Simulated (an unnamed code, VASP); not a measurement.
# K2S: VASP beside the unnamed code

One calculation is typed for both programs; each brings its own data sets and cutoff. How far apart do they land?

Main program and level: unnamed code; plane waves, with VASP 6.6.1 beside it; single point at PBEsol.

### 1. The starting structure

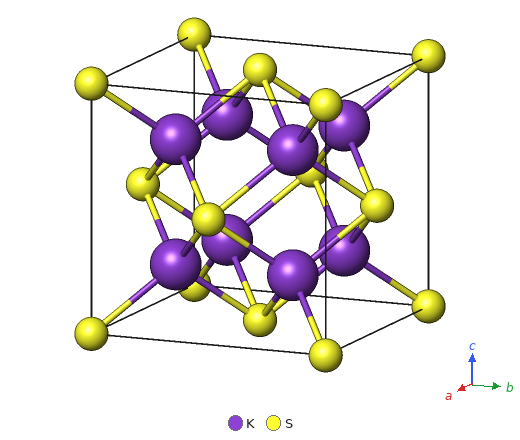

The cell as given, slightly off an axis (potassium purple, sulfur yellow). This picture shows the conventional cell, with its axes. Some periodic images of atoms are drawn too.

### 2. The unnamed code: single point, PBEsol

The unnamed code runs on its default PAW (the set named soft_2) files.

With cell and atoms fixed, the geometry can't cause a difference; cores, projectors, grids and the points listed under the comparison can.

input.yaml

```yaml
crystal:
  lattice:
    - [0.0, 3.6955, 3.6955]
    - [3.6955, 0.0, 3.6955]
    - [3.6955, 3.6955, 0.0]
  atoms:
    - { symbol: K, position: [0.75, 0.75, 0.75] }
    - { symbol: K, position: [0.25, 0.25, 0.25] }
    - { symbol: S, position: [0.0, 0.0, 0.0] }
hamiltonian:
  xc: pbesol
  pseudopotentials: { kind: paw }
kpoints:
  mp_grid: { grid: [6, 6, 6] }
scf:
  occupations: { method: gaussian, width: 0.05 }
  n_extra_bands: 4
output:
  forces: true
  stress: true
  eigenvalues: true
```

On the command line:

```console
dft run input.yaml --threads 2 --pin off --max-ram 4608MiB --backend cpu --events-out ev --progress --plain --runs-dir out
```

Numbers of over 12 decimals in the logs are rounded to 6 here.

What it wrote:

```text
scf.n_extra_bands = 4 over 12 filled bands (N_el = 24.0): the run solves 16 bands
Engine: dft, x86_64-unknown-linux-gnu
Pseudopotentials: kind: paw
Pseudopotential: K, paw, valence charge 9, recommended cutoff 420 eV (normal), K.paw
Pseudopotential: S, paw, valence charge 6, recommended cutoff 420 eV (normal), S.paw
Functional definition: PBEsol
  exchange = pbesol_x
  correlation = pbesol_c
Crystal: 3 atoms, lattice volume = 100.937 Å³
Basis set: ecut = 420 eV, 1989 PW (Γ), exchange–correlation on 72×72×72 points (8 copies of the dense FFT grid, shifted against one another)
Bands: 16, of which v1, the nominal top of the filled ones, is band 12 counted from 1 (11 counted from 0)
Symmetry: 48 space group operations
Space group: Fm-3m (ITA 225), of the structure as read, at distance tolerance 4.7e-5 Å
k-points: 16 of 216
Non-local potential: K, projectors of the file, l = 0: 3, l = 1: 2, l = 2: 2
Non-local potential: S, projectors of the file, l = 0: 2, l = 1: 2, l = 2: 2
PAW form: soft (Blöchl's): semilocal exchange-correlation on the pseudo side does not see the compensation charge
PAW frozen core: K, regenerated for the run's functional, and the local potential with it (the file was generated under x = pbe(κ = 0.804, μ = 0.219515), c = pbe(β = 0.066725))
PAW frozen core: S, regenerated for the run's functional, and the local potential with it (the file was generated under x = pbe(κ = 0.804, μ = 0.219515), c = pbe(β = 0.066725))
PAW one-centre angular grid: K, 110 points (default); XC on 64 Gauss nodes
PAW one-centre angular grid: S, 110 points (default); XC on 64 Gauss nodes
Initial density: superposition of atomic densities (neutral atoms: chi_scale 0, normalization atom), corrected by the library's trained network
Initial wavefunctions: pseudopotential atomic-orbital guess
Functional: x = pbesol(κ = 0.804, μ = 0.123457), c = pbesol(β = 0.046)
SCF iter   1: F=—  HF=-3920.190492 eV  |F-HF|=—  |Δ(HF+E_count)|=         —  Δρ=2.71e-3  dr2=1.08e-2  ethr=1.77e-3  ⟨swp⟩=5.6  Hψ=1371  notcnv=0
preconditioner: auto → none  [insulator: Δε(μ)=2.244 eV  Ē_g=13.875 eV  σ=0.050 eV  W_gap=1.00  n_scr=14 (ndim 8)  ℏωp=16.5 eV  f_vac=0.137  D(μ)=0.00/eV (n_scr^D=0)  ε∞_Penn≈2.4]
SCF iter   2: F=—  HF=-3920.186114 eV  |F-HF|=—  |Δ(HF+E_count)|=   4.38e-3  Δρ=9.24e-4  dr2=7.12e-4  ethr=4.51e-5  ⟨swp⟩=2.1  Hψ=540  notcnv=0
SCF iter   3: F=—  HF=-3920.185952 eV  |F-HF|=—  |Δ(HF+E_count)|=   1.62e-4  Δρ=4.31e-4  dr2=1.26e-4  ethr=2.97e-6  ⟨swp⟩=2.1  Hψ=326  notcnv=0
SCF iter   4: F=—  HF=-3920.185949 eV  |F-HF|=—  |Δ(HF+E_count)|=   3.62e-6  Δρ=1.82e-4  dr2=1.96e-5  ethr=5.24e-7  ⟨swp⟩=2.0  Hψ=298  notcnv=0
SCF iter   5: F=—  HF=-3920.185937 eV  |F-HF|=—  |Δ(HF+E_count)|=   1.16e-5  Δρ=3.22e-5  dr2=6.58e-7  ethr=8.18e-8  ⟨swp⟩=2.2  Hψ=344  notcnv=0
SCF iter   6: F=-3920.185938 eV  HF=-3920.185938 eV  |F-HF|=2.05e-9  |Δ(HF+E_count)|=   3.20e-7  Δρ=3.06e-6  dr2=1.01e-8  ethr=4.17e-10  ⟨swp⟩=6.3  Hψ=1353  notcnv=0
SCF 1 converged in 6 iterations: F = -3920.185938 eV  dr2 = 1.01e-8
  greatest PAW one-centre occupation: 0.987 electrons in one spin orbital (limit 2), on the K atom at site 1 (counted from 0), in its partial waves of l = 0
SCF converged after 6 iterations
Free energy (F): -3920.185938 eV
Harris-Foulkes:  -3920.185938 eV  (|F-HF|=2.05e-9)
Internal energy: -3920.185938 eV  (E = F + TS)
E sigma→0 (E₀):  -3920.185938 eV
Fermi energy:    3.694140 eV
--- Per-component energies (eV) ---
  E_band       = -226.266004
  E_kinetic    = 614.682833
  E_local      = -1371.342531  (includes V_loc(G=0)·N_el)
  E_nonlocal   = 55.664589
  E_hartree    = 477.031797
  E_xc         = -363.703469
  E_vxc        = -415.554979  (∫ρ·V_xc dr)
  E_paw        = -2107.767549  (= ΣΔE_a)
  E_vpaw       = -63.781092  (= ΣTr[D̂ρ^β])
  E_aug_tail   = -0.000005  (compensation charges beyond the density's cutoff)
  E_ewald      = -1225.029321
  E_core_change = 0.277720  (= ΣΔE_core)
  E_smearing   = -0.000000  (= −TS)
  E_closure    = 0.000000  (closes the sum)
  Σ components = -3920.185938   (vs F -3920.185938, Δ=0.00e0)
--- Forces (eV/Å), atoms counted from 1 ---
  atom   1  K      0.00000000     0.00000000    -0.00000000
  atom   2  K      0.00000000     0.00000000    -0.00000000
  atom   3  S     -0.00000000     0.00000000     0.00000000
  max |Σ_I F_I| component: 3.70e-17 eV/Å
--- Stress (GPa, compression-positive) ---
       -0.421828      -0.000000       0.000000
        0.000000      -0.421828      -0.000000
        0.000000       0.000000      -0.421828
  P = ⅓ Tr σ = -0.4218 GPa (-4.218 kbar)
--- Band table (eV; the first three rows and the last of 16) ---
  k-point 0: bands = [... 8 lower, -7.0486, 2.3401, 2.3401, 2.3401, 4.8402, 7.9607, 7.9607, 10.0069]
  k-point 1: bands = [... 8 lower, -6.9918, 2.1583, 2.3735, 2.3735, 5.3961, 8.0030, 8.0030, 9.4291]
  k-point 2: bands = [... 8 lower, -6.8858, 1.9595, 2.4409, 2.4409, 6.4194, 8.1707, 8.1707, 8.4255]
  k-point 15: bands = [... 8 lower, -6.7875, 1.9629, 2.3462, 2.5340, 6.1189, 8.0045, 8.6039, 9.4198]
```

It took 0.6 s on 2 threads of Intel Xeon Platinum 8488C (Sapphire Rapids), shared host; peak memory 0.39 GiB.

Reading the cycles: dr2 is the Hartree energy of the density residual (eV), the measure of convergence; HF is the Harris–Foulkes estimate of the energy, which meets the free energy F at convergence.

The run ends at a pressure of -0.42 GPa.

### 3. VASP: single point, PBEsol

The same cell, functional, mesh and smearing now go to VASP, with its own data sets and cutoff.

Lines of VASP's logs that name or quote its potential files are left out.

INCAR

```
SYSTEM = K2S
PREC = Accurate
ENCUT = 400
EDIFF = 1E-05
NELM = 100
ISMEAR = 0
SIGMA = 0.05
LREAL = .FALSE.
ALGO = Normal
GGA = PS
NBANDS = 18
LORBIT = 11
LWAVE = .FALSE.
LCHARG = .FALSE.
KPAR = 4
```

POSCAR

```
K2S
1.0
    0.0000000000      3.6955000000      3.6955000000
    3.6955000000      0.0000000000      3.6955000000
    3.6955000000      3.6955000000      0.0000000000
K S
2 1
Direct
    0.7500000000      0.7500000000      0.7500000000
    0.2500000000      0.2500000000      0.2500000000
    0.0000000000      0.0000000000      0.0000000000
```

KPOINTS

```
Automatic mesh
0
Gamma
6 6 6
0 0 0
```

PAW data sets: K_sv and S (PBE family, release 64).

On the command line:

```console
mpirun -np 4 vasp_std
```

What it wrote:

```text
[banner, memory and clock lines left out]
running    4 mpi-ranks, on    1 nodes
 distrk:  each k-point on    1 cores,    4 groups
 distr:  one band on    1 cores,    1 groups

 POSCAR found type information on POSCAR K S
 POSCAR found :  2 types and       3 ions
|                                                                             |
|               ----> ADVICE to this user running VASP <----                  |
|                                                                             |
|     You enforced a specific xc type in the INCAR file but a different       |
|     [... a line on the potential file left out ...]
|     I HOPE YOU KNOW WHAT YOU ARE DOING!                                     |
|                                                                             |

 LDA part: xc-table for (Slater+PW92), standard interpolation
 POSCAR, INCAR and KPOINTS ok, starting setup
 FFT: planning ... GRIDC
 FFT: planning ... GRID_SOFT
 FFT: planning ... GRID
 WAVECAR not read
 entering main loop
       N       E                     dE             d eps       ncg     rms          rms(c)
DAV:   1     0.130019795507E+03    0.13002E+03   -0.98512E+03   576   0.949E+02
DAV:   2    -0.993696078471E+00   -0.13101E+03   -0.12911E+03   658   0.285E+02
DAV:   3    -0.109908890206E+02   -0.99972E+01   -0.99700E+01  1090   0.591E+01
DAV:   4    -0.111917563489E+02   -0.20087E+00   -0.20080E+00   800   0.795E+00
DAV:   5    -0.112001754016E+02   -0.84191E-02   -0.84185E-02   942   0.111E+00    0.517E+00
DAV:   6    -0.993526441061E+01    0.12649E+01   -0.36156E+00   752   0.774E+00    0.474E+00
DAV:   7    -0.985553071665E+01    0.79734E-01   -0.90426E-01   742   0.328E+00    0.343E+00
DAV:   8    -0.987564454998E+01   -0.20114E-01   -0.29138E-01   642   0.217E+00    0.113E+00
DAV:   9    -0.985777754002E+01    0.17867E-01   -0.98881E-02   658   0.959E-01    0.514E-01
DAV:  10    -0.986232695331E+01   -0.45494E-02   -0.93145E-03   618   0.417E-01    0.168E-01
DAV:  11    -0.986174296991E+01    0.58398E-03   -0.41715E-03   788   0.204E-01    0.123E-01
DAV:  12    -0.986195692550E+01   -0.21396E-03   -0.13729E-03   636   0.116E-01    0.926E-02
DAV:  13    -0.986194273450E+01    0.14191E-04   -0.48837E-04   598   0.703E-02    0.190E-02
DAV:  14    -0.986194376891E+01   -0.10344E-05   -0.13308E-05   654   0.182E-02
   1 F= -.98619438E+01 E0= -.98619438E+01  d E =-.300750E-11
```

OUTCAR, selected parts (step 3):

```text
ion  position               nearest neighbor table
   1  0.750  0.750  0.750-   3 3.20   3 3.20   3 3.20   3 3.20   2 3.70   2 3.70   2 3.70   2 3.70
                             2 3.70   2 3.70
   2  0.250  0.250  0.250-   3 3.20   3 3.20   3 3.20   3 3.20   1 3.70   1 3.70   1 3.70   1 3.70
                             1 3.70   1 3.70
   3  0.000  0.000  0.000-   1 3.20   2 3.20   1 3.20   1 3.20   1 3.20   2 3.20   2 3.20   2 3.20

  LATTYP: Found a face centered cubic cell.
 ALAT       =     7.3910000000

 Subroutine GETGRP returns: Found 48 space group operations
 (whereof 48 operations were pure point group operations)

The static configuration has the point symmetry O_h .

 Found     16 irreducible k-points:

   k-points           NKPTS =     16   k-points in BZ     NKDIM =     16   number of bands    NBANDS=     18

   dimension x,y,z NGX =    36 NGY =   36 NGZ =   36
   dimension x,y,z NGXF=    72 NGYF=   72 NGZF=   72

   ENCUT  =  400.0 eV  29.40 Ry    5.42 a.u.   8.52  8.52  8.52*2*pi/ulx,y,z

   NELECT =      24.0000    total number of electrons

 k-points in reciprocal lattice and weights: Automatic mesh
   0.00000000  0.00000000  0.00000000       0.005
   0.16666667  0.00000000  0.00000000       0.037
   0.33333333  0.00000000  0.00000000       0.037
   0.50000000  0.00000000  0.00000000       0.019
   0.16666667  0.16666667  0.00000000       0.028
   0.33333333  0.16666667  0.00000000       0.111
   0.50000000  0.16666667  0.00000000       0.111
  -0.33333333  0.16666667  0.00000000       0.111
  -0.16666667  0.16666667  0.00000000       0.056
[...]
-0.33333333  0.33333333  0.16666667       0.111
  -0.33333333  0.50000000  0.16666667       0.056

 average (electrostatic) potential at core
       1 -36.5904       2 -36.5904       3 -89.0821

 E-fermi :  -0.2089

 k-point     1 :       0.0000    0.0000    0.0000
  band No.  band energies     occupation
    ...
      8     -12.8667      2.00000
      9     -10.0261      2.00000
     10      -0.6357      2.00000
     11      -0.6357      2.00000
     12      -0.6357      2.00000
     13       1.8615      0.00000
     14       4.9842      0.00000
     15       4.9842      0.00000
     16       7.0403      0.00000
     17       7.0403      0.00000
    ...

 k-point     2 :       0.1667    0.0000    0.0000
  band No.  band energies     occupation
    ...
      8     -12.8854      2.00000
      9      -9.9690      2.00000
     10      -0.8185      2.00000
     11      -0.6024      2.00000
     12      -0.6024      2.00000
     13       2.4183      0.00000
     14       5.0272      0.00000
     15       5.0272      0.00000
     16       6.4570      0.00000
     17       7.1870      0.00000
    ...

 k-point     3 :       0.3333    0.0000    0.0000
  band No.  band energies     occupation
    ...
      8     -12.9350      2.00000
      9      -9.8625      2.00000
     10      -1.0187      2.00000
     11      -0.5353      2.00000
     12      -0.5353      2.00000
     13       3.4425      0.00000
     14       5.1967      0.00000
     15       5.1967      0.00000
     16       5.4502      0.00000
     17       7.0497      0.00000
    ...

  Total       -0.2287672     -0.2287672     -0.2287672      0.0000000      0.0000000     -0.0000000
  in kB       -3.6312388     -3.6312388     -3.6312388      0.0000000      0.0000000     -0.0000000
  external PRESSURE =      -3.6312388 kB  Pullay stress =       0.0000000 kB

  energy-cutoff  :      400.00
  volume of cell :      100.94
      direct lattice vectors                 reciprocal lattice vectors
     0.000000000  3.695500000  3.695500000    -0.135299689  0.135299689  0.135299689
     3.695500000  0.000000000  3.695500000     0.135299689 -0.135299689  0.135299689
     3.695500000  3.695500000  0.000000000     0.135299689  0.135299689 -0.135299689

 POSITION                                       TOTAL-FORCE (eV/Angst)
 -----------------------------------------------------------------------------------
      5.54325      5.54325      5.54325        -0.000000      0.000000     -0.000000
      1.84775      1.84775      1.84775         0.000000      0.000000      0.000000
      0.00000      0.00000      0.00000        -0.000000     -0.000000      0.000000
 -----------------------------------------------------------------------------------
    total drift:                                0.000000      0.000000      0.000000

  FREE ENERGIE OF THE ION-ELECTRON SYSTEM (eV)
  ---------------------------------------------------
  free  energy   TOTEN  =        -9.8619437689 eV

  energy  without entropy=       -9.8619437689  energy(sigma->0) =       -9.86194377

 total charge
# of ion       s       p       d       tot
------------------------------------------
    1        1.965   5.562   0.036   7.563
    2        1.965   5.562   0.036   7.563
    3        1.310   2.376   0.000   3.686
--------------------------------------------------
tot          5.241  13.500   0.071  18.812

[... 3 further parts left out ...]
```

The run ends at a pressure of -0.36 GPa.

### 4. Comparison

Known differences besides the PAW data sets themselves: the cutoff is 420 eV in the unnamed code and 400 eV in VASP; the unnamed code makes its cores anew for this functional, VASP keeps those of its PBE data sets; VASP leaves aspherical gradient terms in its spheres out (LASPH is not set), the unnamed code keeps them. Total energies have different zeros and are not compared.

The two programs side by side:

| quantity | unnamed code | VASP | difference |
| --- | --- | --- | --- |
| pressure (GPa) | -0.42 | -0.36 | -0.06 |
| gap on the k mesh (eV) | 2.294 | 2.292 | +0.002 |

### 5. What came out

| Property | Result |
| --- | --- |
| difference in gap on the k mesh (single point, PBEsol) | 0.0016 eV |

**Reading.** The difference in gap on the k mesh is 0.0016 eV (single point, PBEsol), within the 0.08 eV picked in this series as the mark of a large difference. Differences of this kind measure data sets and numerical settings, not the functional's error against experiment.

[Lines on the potential files, build, host, timing and source positions are cut from VASP's logs without a mark.]

[Logs are printed without paths, hosts, clocks, repeated set-up lines and the standing remarks that a program may print on its own settings, such as how far it seeks lower states.]

[Hosts, paths, dates, database ids (printed as entryN), source tags and the programs' standing remarks are cut or masked in the printed files.]
